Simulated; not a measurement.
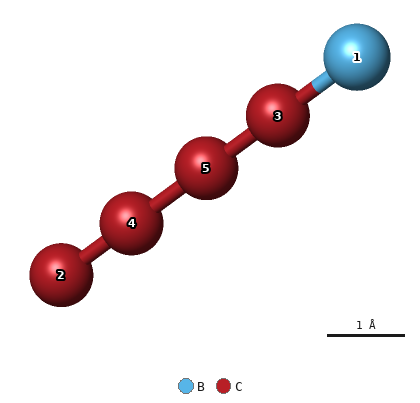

**Figure 1.** The structure (ball-and-stick view, seen at an oblique angle; atoms are numbered from 1 in the order of the input). Bond lengths as drawn: B–C 1.41 Å and C–C 1.25 to 1.33 Å.

# C4B: single-point calculation

The run: single-point calculation of C4B, multiplicity 4. Method and program: UKS PBE0-D4/def2-SVP.

The geometry comes from this level: r2SCAN-D4/def2-SVP.

### Input
```yaml
crystal:
  periodic: [false, false, false]
  atoms:
    - {symbol: B, position_ang: [-0.937064, -2.493868, 0.149581]}
    - {symbol: C, position_ang: [0.907417, 2.415208, -0.144916]}
    - {symbol: C, position_ang: [-0.442995, -1.179119, 0.070736]}
    - {symbol: C, position_ang: [0.469809, 1.250354, -0.074989]}
    - {symbol: C, position_ang: [0.002824, 0.007434, -0.000411]}
basis:
  gaussian: {orbitals: def2-SVP, initial_orbitals: start.molden}
magnetization: {spin_polarized: true, initial_magnetization: 3}
hamiltonian: {xc: pbe0, dispersion: d4}
output: {orbitals: {seedname: orbitals}}
```

Machine: 4 threads of Intel Xeon @ 2.50GHz, 15 GiB of memory available, shared host.

Run as:
```bash
dft run in.yaml --threads 4 --pin off --events-out ev --progress --plain --max-ram 3916MiB
```

### Log
```
Functional definition: PBE0
  name "PBE0"
  cite "Adamo & Barone, J. Chem. Phys. 110, 6158 (1999) doi:10.1063/1.478522"
  cite "Perdew, Burke & Ernzerhof, Phys. Rev. Lett. 77, 3865 (1996) doi:10.1103/PhysRevLett.77.3865"
  parent pbe
  parameter a = 0.25
  parameter kappa = 0.804
  parameter beta = 0.06672455060314922
  exchange = (1 - a)*pbe_x(kappa = kappa, mu = beta*pi^2/3) + a*exact_x
  correlation = pbe_c(beta = beta)
730 factors; integrals over basis functions are off by at most 1.0e-3 eV
mean field evaluation 1: about -4803.3049 eV, gradient 1.8e0 eV
mean field evaluation 2: about -4803.3320 eV, gradient 4.2e-2 eV
mean field evaluation 4: about -4803.5144 eV, gradient 2.2e-3 eV
mean field evaluation 8: about -4803.5144 eV, gradient 7.0e-5 eV
mean field evaluation 16: about -4803.5135 eV, gradient 2.3e-1 eV
mean field evaluation 32: about -4803.3153 eV, gradient 7.7e-1 eV
mean field evaluation 64: about -4803.5144 eV, gradient 2.3e-4 eV
mean field evaluation 96: about -4803.3271 eV, gradient 9.1e-1 eV
mean field -4803.51444305 eV, -176.5258998431 hartree, gradient 1.9e-7 eV, S^2 3.884878; 7 other end points of the search recorded, 0 dependent functions left out
reference -4803.51446530 eV, -176.5259006607 hartree; 16, 13 occupied and 54, 57 virtual orbitals, 730 factors
Total energy: -4803.60867106 eV, -176.5293626584 hartree
```

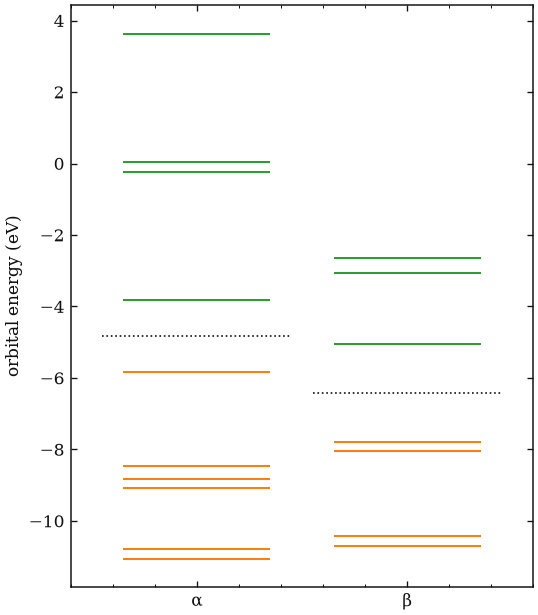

**Figure 2.** Orbital energies near the frontier for α and β spins; the dotted line parts filled from empty levels, and levels within 0.02 eV of each other stand side by side. α: highest filled −5.84 eV, lowest empty −3.81 eV, 2.03 eV apart; β: highest filled −7.80 eV, lowest empty −5.04 eV, 2.76 eV apart.

### Summary

- outcome: converged
- total energy: −4803.6087 eV
- mean-field energy: −4803.5145 eV
- dispersion energy: −0.0942 eV
- ⟨S²⟩: 3.885
- SCF solution under orbital rotations: stable
- HOMO (either spin): −5.84 eV
- LUMO (either spin): −5.04 eV
- wall time: 17 s (CPU time 65 s)
- peak memory: 0.32 GiB
